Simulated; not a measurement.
Run report: CH$_{5}$N, single-point calculation

- system: CH$_{5}$N
- method: RHF-MP2, frozen core/def2-QZVPP

The geometry comes from this level: PBE0-D4/def2-TZVP.

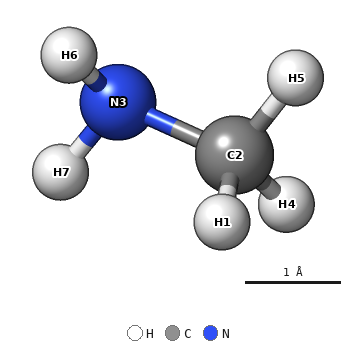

**Figure 1.** The input geometry (ball-and-stick view, seen at a tilt; atoms are numbered from 1 in the order of the input). Bond lengths as drawn: C–H 1.09 to 1.10 Å, C–N 1.45 Å and H–N 1.01 Å.

## Input file
```yaml
crystal:
  periodic: [false, false, false]
  atoms:
    - {symbol: H, position_ang: [-0.618332, -0.160322, 0.017989]}
    - {symbol: C, position_ang: [0.241405, 0.132247, -0.602481]}
    - {symbol: N, position_ang: [1.267835, 0.902386, 0.079116]}
    - {symbol: H, position_ang: [-0.139739, 0.706953, -1.449664]}
    - {symbol: H, position_ang: [0.683649, -0.779775, -1.009810]}
    - {symbol: H, position_ang: [1.641972, 0.382721, 0.862597]}
    - {symbol: H, position_ang: [0.880460, 1.758173, 0.455206]}
basis:
  gaussian: {orbitals: "def2-QZVPP.json"}
correlation: {method: mp2}
```

Command:
```bash
dft run in.yaml --threads 4 --pin off --events-out ev --progress --plain --max-ram 9574MiB
```

## What the program printed
```
Functional definition: HF
  name "HF"
  cite "Fock, Z. Phys. 61, 126 (1930) doi:10.1007/BF01340294"
  parent pbe
  exchange = exact_x
  correlation = 0
1559 factors; integrals over basis functions are off by at most 6.5e-4 eV
mean field evaluation 1: about -2589.9153 eV, gradient 3.2e1 eV
mean field evaluation 2: about -2589.9162 eV, gradient 3.2e1 eV
mean field evaluation 4: about -2592.1937 eV, gradient 2.7e0 eV
mean field evaluation 8: about -2592.2185 eV, gradient 1.8e-4 eV
mean field -2592.21851906 eV, -95.2622735066 hartree, gradient 1.6e-6 eV, S^2 0.000000; 0 other end points of the search recorded, 0 dependent functions left out
2 core orbitals not correlated: weight in the atoms' cores, before any rotation towards them, 1.000 or more for the frozen orbitals, at most 0.000 for the correlated occupied ones
reference -2592.21851906 eV, -95.2622735066 hartree; 7, 7 occupied and 255, 255 virtual orbitals, 1559 factors
second order -11.71904145 eV of doubles, -0.00000000 eV of singles
Total energy: -2603.93756051 eV, -95.6929403365 hartree
```

## Key numbers

| quantity | value |
| --- | --- |
| outcome | converged |
| total energy | −2603.9376 eV |
| mean-field energy | −2592.2185 eV |
| SCF solution under orbital rotations | stable |
| hardware | 4 threads of Arm Neoverse N1, 23 GiB of memory available, shared host |
| wall time | 4.3 s (CPU time 16 s) |
| peak memory | 0.7 GiB |
